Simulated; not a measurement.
## BaTiO3: one change and its effect

System: BaTiO3 (Amm2, 5 atoms in the cell).
Method of run 1: DFT r2SCAN, scalar-relativistic, plane waves, PAW, no spin polarisation.

The structure derives from an entry of the Crystallography Open Database. Text and figures count atoms from 1; the logs count them from 0 in places.

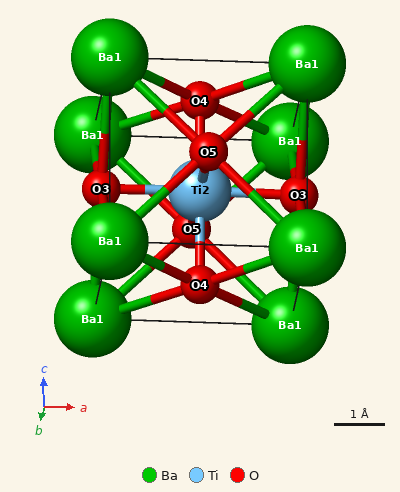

**Figure 1.** The structure (ball-and-stick view of the cell of the calculation, seen at an oblique angle; atoms are numbered from 1 in the order of the input).

## Input, run 1
```yaml
crystal:
  lattice:
    - [3.9841, 0.0, 0.0]
    - [0.0, 2.83705, 2.8458]
    - [0.0, -2.83705, 2.8458]
  atoms:
    - { symbol: Ba, position: [0.0, 0.0, 0.0] }
    - { symbol: Ti, position: [0.5, 0.5079, 0.5079] }
    - { symbol: O, position: [0.0, 0.4921, 0.4921] }
    - { symbol: O, position: [0.5, 0.50251, 0.99371] }
    - { symbol: O, position: [0.5, 0.99371, 0.50251] }
basis:
  ecutwfc: 500
kpoints:
  mp_grid: { grid: [2, 2, 2] }
hamiltonian:
  xc: r2scan
scf:
  occupations: { method: gaussian, width: 0.02 }
output:
  forces: true
  stress: true
  eigenvalues: true
```

Command:
```bash
dft run input.yaml --threads 1 --pin off --max-ram 2560MiB --backend cpu --events-out ev --progress --plain --runs-dir out
```

Hardware: 1 thread of Intel Xeon @ 2.50GHz (Skylake/Cascade Lake), 189 GiB of memory available, shared host.

## Output, shortened to warnings, some set-up lines, iterations and results (run 1)
```
Basis set: ecut = 500 eV, 1639 PW (Γ), exchange–correlation on 120×120×120 points (64 copies of the dense FFT grid, shifted against one another)
Symmetry: 4 space group operations
k-points: 6 of 8
Initial density: superposition of atomic densities (neutral atoms: chi_scale 0, normalization atom), corrected by the library's trained network
[...]
SCF iter   1: F=—  HF=-10183.113246 eV  |F-HF|=—  |Δ(HF+E_count)|=         —  Δρ=3.25e-2  dr2=8.61e-1  dr2_τ=3.05e-1  ethr=1.77e-3  ⟨swp⟩=6.8  Hψ=766  notcnv=0
SCF iter   2: F=—  HF=-10183.119718 eV  |F-HF|=—  |Δ(HF+E_count)|=   6.47e-3  Δρ=1.47e-2  dr2=7.62e-2  dr2_τ=4.16e-2  ethr=1.77e-3  ⟨swp⟩=3.0  Hψ=311  notcnv=0  defer=6
SCF iter   3: F=—  HF=-10183.110709 eV  |F-HF|=—  |Δ(HF+E_count)|=   9.01e-3  Δρ=4.64e-3  dr2=8.73e-3  dr2_τ=6.79e-4  ethr=1.91e-4  ⟨swp⟩=2.2  Hψ=237  notcnv=0  defer=6
SCF iter   4: F=—  HF=-10183.110343 eV  |F-HF|=—  |Δ(HF+E_count)|=   3.66e-4  Δρ=1.76e-3  dr2=1.46e-3  dr2_τ=2.07e-4  ethr=2.18e-5  ⟨swp⟩=2.5  Hψ=255  notcnv=0  defer=6
SCF iter   5: F=—  HF=-10183.110159 eV  |F-HF|=—  |Δ(HF+E_count)|=   1.84e-4  Δρ=2.91e-4  dr2=3.77e-5  dr2_τ=3.27e-6  ethr=3.66e-6  ⟨swp⟩=2.2  Hψ=227  notcnv=0  defer=6
SCF iter   6: F=—  HF=-10183.110160 eV  |F-HF|=—  |Δ(HF+E_count)|=   9.95e-7  Δρ=7.14e-5  dr2=3.41e-6  dr2_τ=2.89e-7  ethr=9.42e-8  ⟨swp⟩=2.7  Hψ=271  notcnv=0  defer=6
SCF iter   7: F=—  HF=-10183.110160 eV  |F-HF|=—  |Δ(HF+E_count)|=   1.08e-7  Δρ=3.39e-5  dr2=6.13e-7  dr2_τ=8.65e-8  ethr=8.52e-9  ⟨swp⟩=2.0  Hψ=232  notcnv=0  defer=6
SCF iter   8: F=—  HF=-10183.110160 eV  |F-HF|=—  |Δ(HF+E_count)|=   4.81e-8  Δρ=1.28e-5  dr2=1.28e-7  dr2_τ=7.26e-9  ethr=1.53e-9  ⟨swp⟩=2.0  Hψ=228  notcnv=0  defer=6
SCF iter   9: F=-10183.110160 eV  HF=-10183.110160 eV  |F-HF|=7.20e-10  |Δ(HF+E_count)|=   1.81e-8  Δρ=1.59e-6  dr2=1.61e-9  dr2_τ=6.93e-11  ethr=2.50e-10  ⟨swp⟩=9.3  Hψ=649  …
SCF 1 converged in 9 iterations: F = -10183.110160 eV  dr2 = 1.61e-9
SCF converged after 9 iterations
Free energy (F): -10183.110160 eV
Harris-Foulkes:  -10183.110160 eV  (|F-HF|=7.20e-10)
Internal energy: -10183.110160 eV  (E = F + TS)
E sigma→0 (E₀):  -10183.110160 eV
Fermi energy:    10.981522 eV
--- Per-component energies (eV) ---
  E_band       = -176.036857
  E_kinetic    = 973.925188
  E_local      = -2097.181414  (includes V_loc(G=0)·N_el)
  E_nonlocal   = 198.977685
  E_hartree    = 817.871088
  E_xc         = -475.207228
  E_vxc        = -603.925161  (∫ρ·V_xc dr)
  E_paw        = -6784.712554  (= ΣΔE_a)
  E_vpaw       = -320.259873  (= ΣTr[D̂ρ^β])
  E_aug_tail   = 0.003117  (compensation charges beyond the density's cutoff)
  E_vtau       = 36.681497  (kinetic-family band-sum trace: ∫τ·v_τ [+ j·A + Jᵃ·Aᵃ] dr)
  E_ewald      = -2816.507178
  E_core_change = -0.278864  (= ΣΔE_core)
  E_smearing   = -0.000000  (= −TS)
  E_closure    = 0.000000  (closes the sum)
  Σ components = -10183.110160   (vs F -10183.110160, Δ=0.00e0)
--- Forces (eV/Å), atoms counted from 1 ---
  atom   1  Ba    -0.00000000     0.00000000     0.14508468
  atom   2  Ti    -0.00000000     0.00000000     1.66449215
  atom   3  O      0.00000000     0.00000000    -0.45348363
  atom   4  O     -0.00000000     0.26845557    -0.67795664
  atom   5  O      0.00000000    -0.26845557    -0.67795664
  max |Σ_I F_I| component: 1.80e-4 eV/Å
--- Stress (GPa, compression-positive) ---
        1.389969       0.000000       0.000000
        0.000000       1.050931      -0.000000
        0.000000      -0.000000       0.252003
  P = ⅓ Tr σ = 0.8976 GPa (8.976 kbar)
```

For run 2 the input was changed thus:
```diff
-  mp_grid: { grid: [2, 2, 2] }
+  mp_grid: { grid: [10, 10, 10] }
```

Predict how the results change.

The free energy of run 2 is 137.0 meV per atom lower, which measures how much it depends on this numerical setting. The gap on the mesh goes from 1.87 to 2.20 eV. The pressure goes from 0.90 to −1.31 GPa. The largest force goes from 1.664 to 0.221 eV/Å. The SCF takes 8 iterations against 9. The irreducible k-points go from 6 to 186. On the same kind of shared host run 2 took about 13 times as long.

## Output, shortened to warnings, some set-up lines, iterations and results (run 2)
```
Basis set: ecut = 500 eV, 1639 PW (Γ), exchange–correlation on 120×120×120 points (64 copies of the dense FFT grid, shifted against one another)
Symmetry: 4 space group operations
k-points: 186 of 1000 (time reversal used)
Initial density: superposition of atomic densities (neutral atoms: chi_scale 0, normalization atom), corrected by the library's trained network
[...]
SCF iter   1: F=—  HF=-10183.700147 eV  |F-HF|=—  |Δ(HF+E_count)|=         —  Δρ=2.18e-2  dr2=3.84e-1  dr2_τ=2.39e-1  ethr=1.77e-3  ⟨swp⟩=6.3  Hψ=23652  notcnv=0
SCF iter   2: F=—  HF=-10183.802832 eV  |F-HF|=—  |Δ(HF+E_count)|=   1.03e-1  Δρ=1.13e-2  dr2=5.11e-2  dr2_τ=2.10e-2  ethr=9.61e-4  ⟨swp⟩=3.3  Hψ=10205  notcnv=0  defer=186
SCF iter   3: F=—  HF=-10183.796036 eV  |F-HF|=—  |Δ(HF+E_count)|=   6.80e-3  Δρ=3.66e-3  dr2=5.84e-3  dr2_τ=4.26e-4  ethr=1.28e-4  ⟨swp⟩=2.1  Hψ=6924  notcnv=0  defer=186
SCF iter   4: F=—  HF=-10183.795248 eV  |F-HF|=—  |Δ(HF+E_count)|=   7.88e-4  Δρ=1.54e-3  dr2=1.08e-3  dr2_τ=1.70e-4  ethr=1.46e-5  ⟨swp⟩=2.0  Hψ=8163  notcnv=0  defer=186
SCF iter   5: F=—  HF=-10183.795093 eV  |F-HF|=—  |Δ(HF+E_count)|=   1.55e-4  Δρ=3.36e-4  dr2=5.59e-5  dr2_τ=4.43e-6  ethr=2.70e-6  ⟨swp⟩=2.8  Hψ=7231  notcnv=0  defer=186
SCF iter   6: F=—  HF=-10183.795097 eV  |F-HF|=—  |Δ(HF+E_count)|=   4.53e-6  Δρ=9.62e-5  dr2=6.41e-6  dr2_τ=5.24e-7  ethr=1.40e-7  ⟨swp⟩=2.1  Hψ=6658  notcnv=0  defer=186
SCF iter   7: F=—  HF=-10183.795097 eV  |F-HF|=—  |Δ(HF+E_count)|=   5.62e-7  Δρ=4.59e-5  dr2=1.39e-6  dr2_τ=1.17e-7  ethr=1.60e-8  ⟨swp⟩=2.0  Hψ=6813  notcnv=0  defer=186
SCF iter   8: F=-10183.795096 eV  HF=-10183.795096 eV  |F-HF|=2.79e-8  |Δ(HF+E_count)|=   1.87e-7  Δρ=8.04e-6  dr2=4.24e-8  dr2_τ=4.76e-9  ethr=2.50e-10  ⟨swp⟩=8.2  Hψ=24327  …
SCF 1 converged in 8 iterations: F = -10183.795096 eV  dr2 = 4.24e-8
SCF converged after 8 iterations
Free energy (F): -10183.795096 eV
Harris-Foulkes:  -10183.795096 eV  (|F-HF|=2.79e-8)
Internal energy: -10183.795096 eV  (E = F + TS)
E sigma→0 (E₀):  -10183.795096 eV
Fermi energy:    11.049129 eV
--- Per-component energies (eV) ---
  E_band       = -175.890892
  E_kinetic    = 973.140917
  E_local      = -2098.489719  (includes V_loc(G=0)·N_el)
  E_nonlocal   = 199.329764
  E_hartree    = 819.037255
  E_xc         = -475.246259
  E_vxc        = -604.113492  (∫ρ·V_xc dr)
  E_paw        = -6784.784111  (= ΣΔE_a)
  E_vpaw       = -320.579953  (= ΣTr[D̂ρ^β])
  E_aug_tail   = 0.003098  (compensation charges beyond the density's cutoff)
  E_vtau       = 36.744998  (kinetic-family band-sum trace: ∫τ·v_τ [+ j·A + Jᵃ·Aᵃ] dr)
  E_ewald      = -2816.507178
  E_core_change = -0.278864  (= ΣΔE_core)
  E_smearing   = -0.000000  (= −TS)
  E_closure    = -0.000000  (closes the sum)
  Σ components = -10183.795096   (vs F -10183.795096, Δ=0.00e0)
--- Forces (eV/Å), atoms counted from 1 ---
  atom   1  Ba    -0.00000000     0.00000000     0.09230920
  atom   2  Ti    -0.00000000     0.00000000     0.22100432
  atom   3  O     -0.00000000     0.00000000     0.12161229
  atom   4  O     -0.00000000     0.04031741    -0.21742939
  atom   5  O     -0.00000000    -0.04031741    -0.21742939
  max |Σ_I F_I| component: 6.70e-5 eV/Å
--- Stress (GPa, compression-positive) ---
       -0.597712       0.000000       0.000000
        0.000000      -1.289646      -0.000000
        0.000000      -0.000000      -2.034784
  P = ⅓ Tr σ = -1.3074 GPa (-13.074 kbar)
```

## The two runs side by side

| quantity | run 1 | run 2 |
| --- | --- | --- |
| outcome | converged | converged |
| free energy per atom (eV) | −2036.6220 | −2036.7590 |
| gap on the mesh (eV) | 1.87 | 2.20 |
| pressure (GPa) | 0.90 | −1.31 |
| largest force (eV/Å) | 1.664 | 0.221 |
| SCF iterations | 9 | 8 |
| irreducible k-points | 6 | 186 |
| plane waves at Γ | 1639 | 1639 |
| wall time (shared host) | 8.4 s | 1.9 min |

For run 1: The k-point mesh is coarse for a cell of this size, so the results may not be converged.
